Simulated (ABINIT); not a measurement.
# Beyond one shot: SnSe2 (P-3m1)

Aim: iterate the self-energy on SnSe2 (P-3m1) and follow the gap from cycle to cycle.

Program: ABINIT 10.8.3. Level of theory: PBEsol and many-body steps on it, plane waves. Results are calculated unless marked as measured.

**The experiments to reproduce.**

- Gap 1.21 ± 0.04 eV: quasiparticle gap from STS band edges on large flat area; scanning tunneling spectroscopy, log dI/dV edge fit; 77.6 K; bulk crystal (n-type SnSe2 region of partially converted crystal) (“Lateral heterostructures formed by thermally converting n-type SnSe2 to p-type SnSe”, 2018, arxiv:1804.01202).

- Gap 1 eV: indirect gap from optical absorption (approximate); optical absorption; bulk crystal (quoted in “Lateral heterostructures formed by thermally converting n-type SnSe2 to p-type SnSe”, 2018, arxiv:1804.01202).

- Gap 1.207 eV: direct band-edge excitonic transition; piezoreflectance; 300 K; bulk crystal (CVT-grown single crystal) (“Temperature Dependent Excitonic Transition Energy and Enhanced Electron-Phonon Coupling in Layered Ternary SnS2-xSex Semiconductors with Fully Tunable Stoichiometry”, 2021, pmc:8069899).

### Step 1. The structure

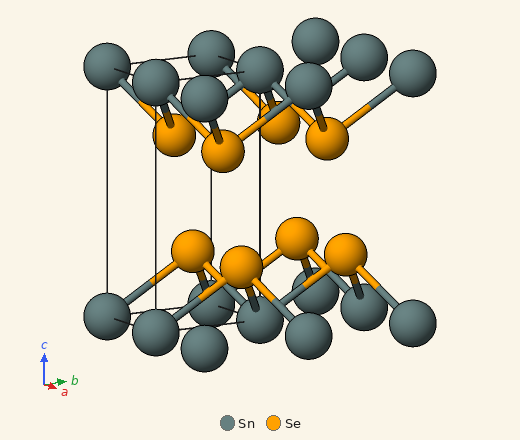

The starting structure, seen slightly off an axis (tin teal, selenium orange). 2×2×1 cells are drawn. Bonds to atoms that aren't drawn are left out. Some periodic images of atoms are drawn too.

The cell and positions come from the Crystallography Open Database and are kept as given unless a step says otherwise.

### Step 2. Empty states on the mesh, 3×3×2 mesh, 154 bands

This step: ABINIT 10.8.3; DFT, PBEsol, plane waves, norm-conserving pseudopotentials.

The sums over transitions need many empty states on a uniform mesh; this step solves for them.

run.abi reads:

```
acell 3*1.0 Angstrom
rprim 
  3.810999999987 0.000000000003 0.000000000000
  -1.905499999996 3.300422813810 0.000000000000
  0.000000000000 0.000000000000 6.136000000000
ntypat 2
znucl 50 34
natom 3
typat 1 2 2
xred 
  0.000000000000 0.000000000000 0.000000000000
  0.333333333333 0.666666666667 0.249000000000
  0.666666666667 0.333333333333 0.751000000000
pp_dirpath "pseudos"
pseudos "Sn.upf, Se.upf"
ecut 48
ngkpt 3 3 2
nshiftk 1
shiftk 0 0 0
kptopt 1
chksymbreak 0
iscf -2
irdden 1
istwfk *1
nband 154
nbdbuf 14
tolwfr 1e-09
nstep 60
prtvol 0
indata_prefix "in"
outdata_prefix "out"
tmpdata_prefix "tmp"
```

Launch:

```console
> OMP_NUM_THREADS=1 mpirun -n 4 abinit run.abi > log
```

Numbers of over 12 decimals in the logs are rounded to 6 here.

Log:

```text
.Version 10.8.3 of ABINIT. v10.8.2 released Aug 2026.

 Symmetries : space group P-3 m 1 (#164); Bravais hP (primitive hexag.)
[... echo of the input left out ...]
== DATASET  1 ==================================================================
-   mpi_nproc: 4, omp_nthreads: 1 (-1 if OMP is not activated)

--- !DatasetInfo
iteration_state: {dtset: 1, }
dimensions: {natom: 3, nkpt: 6, mband: 154, nsppol: 1, nspinor: 1, nspden: 1, mpw: 8305, }
cutoff_energies: {ecut:  48.0, pawecutdg:  -1.0, }
[...]
2.48408    2.49326    2.49326    2.56564    2.56564    2.57989    2.59420    2.62243
   2.62243    2.63235    2.63235    2.64516    2.65318    2.65318    2.68141    2.68731
   2.72241    2.77096
 prteigrs : prtvol=0 or 1, do not print more k-points.

== END DATASET(S) ==============================================================
================================================================================

 -outvars: echo values of variables after computation  --------
            nband         154
             nkpt           6
          spgroup         164
 [... the other variables as echoed above ...]

 Calculation completed.
```

Elapsed: 75 s, on 4 MPI ranks of Arm Neoverse V1, shared host; peak memory 0.46 GiB.

Numbers from this step:

```yaml
gap: 1.003 eV
k_of_the_valence_top: 0, 0, 0
k_of_the_conduction_bottom: 0, 0, 0
least_direct_gap: 1.003 eV
k_points_computed: 6
lowest_point_of_the_top_converged_band_above_the_valence_top: 60.4275 eV
```

On this mesh the gap is 1.003 eV.

The density comes from a self-consistent run that is not shown.

### Step 3. Screening, 3×3×2 mesh, 140 bands, screening to 106.1 eV

The RPA dielectric matrix is built and inverted for each q.

This step: RPA screening on PBEsol, plane waves, norm-conserving pseudopotentials.

Edit run.abi of step 2 so:

```diff
@@ -21,10 +21,11 @@
 chksymbreak 0
-iscf -2
-irdden 1
 istwfk *1
-nband 154
-nbdbuf 14
-tolwfr 1e-09
-nstep 60
-prtvol 0
+occopt 1
+irdwfk 1
+optdriver 3
+nband 140
+ecuteps 3.9
+inclvkb 2
+awtr 1
+symchi 1
 indata_prefix "in"
```

Log:

```text
.Version 10.8.3 of ABINIT. v10.8.2 released Aug 2026.

 Symmetries : space group P-3 m 1 (#164); Bravais hP (primitive hexag.)
[... echo of the input left out ...]
== DATASET  1 ==================================================================
-   mpi_nproc: 4, omp_nthreads: 1 (-1 if OMP is not activated)

--- !DatasetInfo
iteration_state: {dtset: 1, }
dimensions: {natom: 3, nkpt: 6, mband: 140, nsppol: 1, nspinor: 1, nspden: 1, mpw: 8305, }
cutoff_energies: {ecut:  48.0, pawecutdg:  -1.0, }
electrons: {nelect:   7.00000000E+01, charge:   0.00000000E+00, occopt:   1.00000000E+00, tsmear:   1.00000000E-02, }

 SCREENING: Calculation of the susceptibility and dielectric matrices

 Based on a program developped by R.W. Godby, V. Olevano, G. Onida, and L. Reining.
 Incorporated in ABINIT by V. Olevano, G.-M. Rignanese, and M. Torrent.
.Using double precision arithmetic ; gwpc =  8

[... cell and pseudopotentials left out ...]
--------------------------------------------------------------------------------

 ==== K-mesh for the wavefunctions ====
 Number of points in the irreducible wedge :     6
[... list of points left out ...]
 Together with 12 symmetry operations and time-reversal symmetry
 yields    18 points in the full Brillouin Zone.

 ==== Q-mesh for the screening function ====
 Number of points in the irreducible wedge :     6
[... list of points left out ...]
 Together with 12 symmetry operations and time-reversal symmetry
 yields    18 points in the full Brillouin Zone.

 setmesh: FFT mesh size selected  =    25x   25x   48
          total number of points  =        30000

 vcoul_init : cutoff-mode = AUXILIARY_FUNCTION
 q-points for optical limit:   1
     1)      0.000010    0.000020    0.000030

- screening: taking advantage of time-reversal symmetry
- Maximum band index for partially occupied states nbvw = 35
- Remaining bands to be divided among processors   nbcw = 105
- Number of bands treated by each node ~26

 Number of electrons calculated from density =   70.0000; Expected =   70.0000
 average of density, n =  0.134403
 r_s =    1.2111
 omega_plasma =   35.3638 [eV]

 calculating chi0 at frequencies [eV] :
  1    0.000000E+00    0.000000E+00
  2    0.000000E+00    3.536384E+01

--------------------------------------------------------------------------------
  q-point number  1        q = ( 0.000000, 0.000000, 0.000000) [r.l.u.]
--------------------------------------------------------------------------------
[... chi0 elements left out ...]
 For q-point:  0.000010 0.000020 0.000030
  dielectric constant =  22.0191
  dielectric constant without local fields =  25.0135

  Average fulfillment of the sum rule on Im[epsilon] for q-point    1 :     38.19  [%]
[... wings left out ...]
  q-point number  2        q = ( 0.333333, 0.000000, 0.000000) [r.l.u.]
--------------------------------------------------------------------------------
[... chi0 elements left out ...]
  Average fulfillment of the sum rule on Im[epsilon] for q-point    2 :     40.98  [%]

 [... 4 further q-points ...]
```

Wall time 52 s (4 MPI ranks); peak memory 1.2 GiB; 3.5 min of CPU time.

This step gave:

```yaml
eps_infinity_with_local_fields_on_this_mesh_along_the_program_s_q_direction: 22.02
the_same_without_local_fields: 25.01
plasma_frequency: 35.36 eV
plane_waves_in_the_screening_matrix: 197
```

Local fields lower ε∞ by 12 %. On a Γ-centred mesh this coarse the value itself is usually too large, while a short band sum pulls it down.

### Step 4. G0W0

The self-energy is evaluated for the states that the input lists, and the levels follow from it, in one-shot runs by the linearised quasiparticle equation.

This step: G0W0 on PBEsol, plane waves, norm-conserving pseudopotentials.

Edit run.abi of step 3 so:

```diff
@@ -24,8 +24,17 @@
 irdwfk 1
-optdriver 3
+optdriver 4
 nband 140
+gwcalctyp 0
+ecutsigx 48
+symsigma 1
+nkptgw 2
+kptgw 
+  0.0000000000 0.0000000000 0.0000000000
+  0.0000000000 0.0000000000 0.5000000000
+bdgw 
+  33 37
+  34 37
 ecuteps 3.9
-inclvkb 2
-awtr 1
-symchi 1
+irdscr 1
+ppmodel 1
 indata_prefix "in"
```

Log:

```text
.Version 10.8.3 of ABINIT. v10.8.2 released Aug 2026.

 Symmetries : space group P-3 m 1 (#164); Bravais hP (primitive hexag.)
[... echo of the input left out ...]
== DATASET  1 ==================================================================
-   mpi_nproc: 4, omp_nthreads: 1 (-1 if OMP is not activated)

--- !DatasetInfo
iteration_state: {dtset: 1, }
dimensions: {natom: 3, nkpt: 6, mband: 140, nsppol: 1, nspinor: 1, nspden: 1, mpw: 8305, }
cutoff_energies: {ecut:  48.0, pawecutdg:  -1.0, }
electrons: {nelect:   7.00000000E+01, charge:   0.00000000E+00, occopt:   1.00000000E+00, tsmear:   1.00000000E-02, }

 SIGMA: Calculation of the GW corrections

 Based on a program developped by R.W. Godby, V. Olevano, G. Onida, and L. Reining.
 Incorporated in ABINIT by V. Olevano, G.-M. Rignanese, and M. Torrent.
.Using double precision arithmetic ; gwpc =  8

[... cell and pseudopotentials left out ...]
--------------------------------------------------------------------------------

 ==== K-mesh for the wavefunctions ====
 Number of points in the irreducible wedge :     6
[... list of points left out ...]
 Together with 12 symmetry operations and time-reversal symmetry
 yields    18 points in the full Brillouin Zone.

 ==== Q-mesh for screening function ====
 Number of points in the irreducible wedge :     6
[... list of points left out ...]
 Together with 12 symmetry operations and time-reversal symmetry
 yields    18 points in the full Brillouin Zone.

 vcoul_init : cutoff-mode = AUXILIARY_FUNCTION
 q-points for optical limit:   1
     1)      0.000010    0.000020    0.000030
 setmesh: FFT mesh size selected  =    40x   40x   75
          total number of points  =       120000

 Number of electrons calculated from density =   70.0000; Expected =   70.0000
 average of density, n =  0.134403
 r_s =    1.2111
 omega_plasma =   35.3638 [eV]

 === KS Band Gaps ===
  >>>> For spin  1
   Minimum direct gap =   1.0032 [eV], located at k-point      :   0.0000  0.0000  0.0000
   Fundamental gap    =   1.0032 [eV], Top of valence bands at :   0.0000  0.0000  0.0000
                                       Bottom of conduction at :   0.0000  0.0000  0.0000
 SIGMA fundamental parameters:
 PLASMON POLE MODEL  1
 number of plane-waves for SigmaX                 8305
 number of plane-waves for SigmaC and W            197
 number of plane-waves for wavefunctions          8305
 number of bands                                   140
 number of independent spin polarizations            1
 number of spinorial components                      1
 number of k-points in IBZ                           6
 number of q-points in IBZ                           6
 number of symmetry operations                      12
 number of k-points in BZ                           18
 number of q-points in BZ                           18
 number of frequencies for dSigma/dE                 9
 frequency step for dSigma/dE [eV]                0.25
 number of omega for Sigma on real axis              0
 max omega for Sigma on real axis  [eV]           0.00
 zcut for avoiding poles [eV]                     0.10

 EPSILON^-1 parameters (SCR file):
 dimension of the eps^-1 matrix on file            197
 dimension of the eps^-1 matrix used               197
 number of plane-waves for wavefunctions          8305
 number of bands                                   140
 number of q-points in IBZ                           6
 number of frequencies                               2
 number of real frequencies                          1
 number of imag frequencies                          1

 matrix elements of self-energy operator (all in [eV])

 Perturbative Calculation

--- !SelfEnergy_ee
iteration_state: {dtset: 1, }
kpoint     : [   0.000,    0.000,    0.000, ]
spin       : 1
KS_gap     :    1.003
QP_gap     :    1.630
Delta_QP_KS:    0.627
data: !SigmaeeData |
     Band     E0 <VxcDFT>   SigX SigC(E0)      Z dSigC/dE  Sig(E)    E-E0       E
       33   5.142 -14.707 -16.793   2.023   0.789  -0.268 -14.756  -0.049   5.092
       34   5.142 -14.707 -16.793   2.023   0.789  -0.268 -14.756  -0.049   5.092
       35   5.529 -14.771 -16.704   1.884   0.791  -0.264 -14.810  -0.039   5.490
       36   6.532 -14.025 -10.040  -3.258   0.808  -0.237 -13.437   0.588   7.120
       37   8.382 -11.722  -7.060  -4.095   0.813  -0.231 -11.261   0.461   8.843

--- !SelfEnergy_ee
iteration_state: {dtset: 1, }
kpoint     : [   0.000,    0.000,    0.500, ]
spin       : 1
KS_gap     :    2.632
QP_gap     :    3.382
Delta_QP_KS:    0.750
data: !SigmaeeData |
     Band     E0 <VxcDFT>   SigX SigC(E0)      Z dSigC/dE  Sig(E)    E-E0       E
       34   5.296 -14.861 -16.895   1.991   0.790  -0.267 -14.895  -0.034   5.262
       35   5.296 -14.861 -16.895   1.991   0.790  -0.267 -14.895  -0.034   5.262
       36   7.929 -14.784 -10.433  -3.457   0.801  -0.248 -14.068   0.716   8.644
       37   8.345 -11.999  -7.340  -4.082   0.814  -0.229 -11.530   0.469   8.814

== END DATASET(S) ==============================================================
================================================================================

 -outvars: echo values of variables after computation  --------
           etotal      0.0000000000E+00
            nband         140
             nkpt           6
          spgroup         164
 [... the other variables as echoed above ...]

 Calculation completed.
```

Wall time 8.8 s (4 MPI ranks); peak memory 1.1 GiB; 35 s of CPU time.

Numbers from this step:

| Item | Value |
| --- | --- |
| G0W0 gap on the points computed | 1.63 eV |
| starting gap on the mesh | 1.003 eV |
| k of the valence top | 0, 0, 0 |
| k of the conduction bottom | 0, 0, 0 |
| Z at the valence top | 0.791 |
| Z at the conduction bottom | 0.808 |
| least direct G0W0 gap on the computed points | 1.63 eV |

The gap on the mesh goes from 1.00 eV to 1.63 eV, a correction of +0.63 eV.

### Step 5. evGW0, cycle 1

This step: evGW0 on PBEsol, plane waves, norm-conserving pseudopotentials.

Edit run.abi of step 4 so:

```diff
@@ -26,12 +26,20 @@
 nband 140
-gwcalctyp 0
+gwcalctyp 10
 ecutsigx 48
 symsigma 1
-nkptgw 2
+nkptgw 6
 kptgw 
   0.0000000000 0.0000000000 0.0000000000
+  0.3333333333 0.0000000000 0.0000000000
+  0.3333333333 0.3333333333 0.0000000000
   0.0000000000 0.0000000000 0.5000000000
+  0.3333333333 0.0000000000 0.5000000000
+  0.3333333333 0.3333333333 0.5000000000
 bdgw 
-  33 37
-  34 37
+  30 39
+  30 39
+  30 39
+  30 39
+  30 39
+  30 39
 ecuteps 3.9
```

Log:

```text
.Version 10.8.3 of ABINIT. v10.8.2 released Aug 2026.

 Symmetries : space group P-3 m 1 (#164); Bravais hP (primitive hexag.)
[... echo of the input left out ...]
== DATASET  1 ==================================================================
-   mpi_nproc: 4, omp_nthreads: 1 (-1 if OMP is not activated)

--- !DatasetInfo
iteration_state: {dtset: 1, }
dimensions: {natom: 3, nkpt: 6, mband: 140, nsppol: 1, nspinor: 1, nspden: 1, mpw: 8305, }
cutoff_energies: {ecut:  48.0, pawecutdg:  -1.0, }
electrons: {nelect:   7.00000000E+01, charge:   0.00000000E+00, occopt:   1.00000000E+00, tsmear:   1.00000000E-02, }

 SIGMA: Calculation of the GW corrections

 Based on a program developped by R.W. Godby, V. Olevano, G. Onida, and L. Reining.
 Incorporated in ABINIT by V. Olevano, G.-M. Rignanese, and M. Torrent.
.Using double precision arithmetic ; gwpc =  8

[... cell and pseudopotentials left out ...]
--------------------------------------------------------------------------------

 ==== K-mesh for the wavefunctions ====
 Number of points in the irreducible wedge :     6
[... list of points left out ...]
 Together with 12 symmetry operations and time-reversal symmetry
 yields    18 points in the full Brillouin Zone.

 ==== Q-mesh for screening function ====
 Number of points in the irreducible wedge :     6
[... list of points left out ...]
 Together with 12 symmetry operations and time-reversal symmetry
 yields    18 points in the full Brillouin Zone.

 vcoul_init : cutoff-mode = AUXILIARY_FUNCTION
 q-points for optical limit:   1
     1)      0.000010    0.000020    0.000030
 setmesh: FFT mesh size selected  =    40x   40x   75
          total number of points  =       120000

 Number of electrons calculated from density =   70.0000; Expected =   70.0000
[...]
KS_gap     :    1.756
QP_gap     :    2.369
Delta_QP_KS:    0.613
data: !SigmaeeData |
     Band     E_DFT   <VxcDFT>   E(N-1)  <Hhartree>   SigX  SigC[E(N-1)]    Z     dSigC/dE  Sig[E(N)]  DeltaE  E(N)_pert E(N)_diago
[...]
--- !SelfEnergy_ee
iteration_state: {dtset: 1, }
kpoint     : [   0.333,    0.333,    0.500, ]
spin       : 1
KS_gap     :    2.889
QP_gap     :    3.691
Delta_QP_KS:    0.802
data: !SigmaeeData |
     Band     E_DFT   <VxcDFT>   E(N-1)  <Hhartree>   SigX  SigC[E(N-1)]    Z     dSigC/dE  Sig[E(N)]  DeltaE  E(N)_pert E(N)_diago
[...]
38    10.194   -11.520    10.194    21.714    -6.913    -4.077     0.812    -0.232   -11.089     0.430    10.624    10.724
       39    11.704   -11.683    11.704    23.387    -6.514    -4.554     0.801    -0.248   -11.190     0.493    12.197    12.320

 New Fermi energy :        2.340933E-01 Ha ,    6.370004E+00 eV

 === QP Band Gaps ===
  >>>> For spin  1
   Minimum direct gap =   1.7800 [eV], located at k-point      :   0.0000  0.0000  0.0000
   Fundamental gap    =   1.7800 [eV], Top of valence bands at :   0.0000  0.0000  0.0000
                                       Bottom of conduction at :   0.0000  0.0000  0.0000

 writing QP data on file : out_QPS

 Convergence of QP corrections
 >>>>> For spin  1 <<<<<
.  kptgw no:  1; Maximum DeltaE = ( -12.781   0.004) for band index: 10
.  kptgw no:  2; Maximum DeltaE = ( -13.465  -0.005) for band index:  9
.  kptgw no:  3; Maximum DeltaE = (  -0.234   0.001) for band index: 10
.  kptgw no:  4; Maximum DeltaE = (   0.461   0.000) for band index:  7
.  kptgw no:  5; Maximum DeltaE = (  -0.213   0.003) for band index: 10
.  kptgw no:  6; Maximum DeltaE = (   0.756  -0.003) for band index:  7

== END DATASET(S) ==============================================================
================================================================================

 -outvars: echo values of variables after computation  --------
           etotal      0.0000000000E+00
            nband         140
             nkpt           6
          spgroup         164
 [... the other variables as echoed above ...]

 Calculation completed.
```

Wall time 53 s (4 MPI ranks); peak memory 1.7 GiB.

This step gave:

* quasiparticle gap on the mesh: 1.780 eV
* gap of the density functional on the mesh: 1.003 eV
* k of the valence top: 0, 0, 0
* k of the conduction bottom: 0, 0, 0
* Z at the valence top: 0.791
* Z at the conduction bottom: 0.808
* least direct quasiparticle gap on the computed points: 1.780 eV

Against G0W0 in ABINIT (3×3×2 mesh, 140 bands, screening to 106.1 eV, Godby-Needs plasmon pole), the gap moves by +0.150 eV. This first cycle still uses the starting levels; it takes the full correction, at all points of the mesh, and its linearised value is 1.630 eV.

### Step 6. evGW0, cycle 2

The corrected levels of the last cycle go back in.

Edit run.abi of step 5 so:

```diff
@@ -47,2 +47,3 @@
 ppmodel 1
+irdqps 1
 indata_prefix "in"
```

Log:

```text
.Version 10.8.3 of ABINIT. v10.8.2 released Aug 2026.

 Symmetries : space group P-3 m 1 (#164); Bravais hP (primitive hexag.)
[... echo of the input left out ...]
== DATASET  1 ==================================================================
-   mpi_nproc: 4, omp_nthreads: 1 (-1 if OMP is not activated)

--- !DatasetInfo
iteration_state: {dtset: 1, }
dimensions: {natom: 3, nkpt: 6, mband: 140, nsppol: 1, nspinor: 1, nspden: 1, mpw: 8305, }
cutoff_energies: {ecut:  48.0, pawecutdg:  -1.0, }
[...]
.  kptgw no:  4; Maximum DeltaE = (  -0.047   0.000) for band index:  7
.  kptgw no:  5; Maximum DeltaE = (   0.030   0.023) for band index: 10
.  kptgw no:  6; Maximum DeltaE = (  -0.101  -0.001) for band index:  7

== END DATASET(S) ==============================================================
================================================================================

 -outvars: echo values of variables after computation  --------
           etotal      0.0000000000E+00
            nband         140
             nkpt           6
          spgroup         164
 [... the other variables as echoed above ...]

 Calculation completed.
```

Elapsed: 53 s, on 4 MPI ranks; peak memory 1.7 GiB.

Numbers from this step:

* quasiparticle gap on the mesh: 1.687 eV
* gap of the density functional on the mesh: 1.003 eV
* k of the valence top: 0, 0, 0
* k of the conduction bottom: 0, 0, 0
* least direct quasiparticle gap on the computed points: 1.687 eV

Against the cycle before, the gap moves by −0.093 eV.

(Continued in part 2 of 2.)

[Paths, hosts, dates, memory and timing lines, banners, echoed tables and standing remarks are left out of the program output.]

[Logs are printed without paths, hosts, clocks, repeated set-up lines and the standing remarks that a program may print on its own settings, such as how far it seeks lower states.]

[Runs of the session that timed out or met a known fault of the program may be left out.]

[Hosts, paths, dates, database ids (printed as entryN), source tags and the programs' standing remarks are cut or masked in the printed files.]

[G0W0 gaps are taken among the corrected bands and points alone; a level outside them can change the order at an edge.]

[Where the unnamed code stands beside ABINIT at settings called matched, ABINIT's density can come from a denser mesh and the files from another edition; pairs whose starting gaps differed by over 0.03 eV were left out, so agreement reads better than it is.]
